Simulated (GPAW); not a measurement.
# The O K edge of HfO₂ beside the emission into the same level

HfO₂ (space group Fm3̄m, No. 225); a = 5.115 Å. The absorbing O atom has four Hf at 2.21 Å and six O at 2.56 Å as nearest neighbours. GPAW gave the spectrum, with PBE and dipole transitions into the empty bands. The core level stays filled, so the final states are those of the ground state. The lines are broadened by a Gaussian of 0.9 eV full width that widens to 3.5 eV at 25 eV.

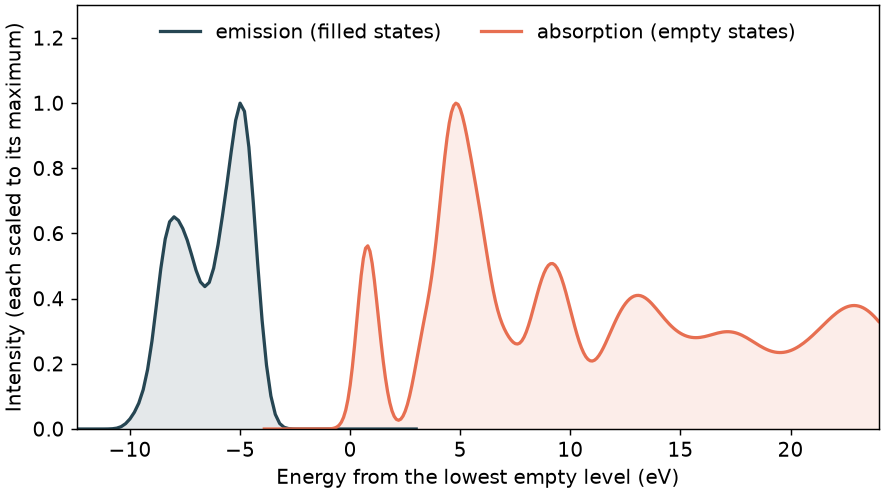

The emission is strongest 5.0 eV below the lowest empty level, the absorption 4.8 eV above it. Between them lies the band gap, 3.7 eV on the mesh used (too small, as usual with PBE). Both parts show the p character at the O atom: emission that of the filled bands, absorption that of the empty ones. Such bands belong to the neighbours as well. The missing core hole would change the absorption, in the first few eV most of all. Pure HfO₂ takes this form only at high temperature.

Unless a measurement is named, the values are calculated.

Wall times of the underlying runs (GPAW, PBE, HfO2, 3 atoms, k-mesh 8×8×8, cutoff 500 eV), all on 4 MPI ranks of Arm Neoverse V1, shared host:

| run | spectrum's k-mesh | empty bands | wall time |
| --- | --- | --- | --- |
| SCF | – | – | 5.7 s |
| core-level spectrum | 8×8×8 | 28 | 20 s |
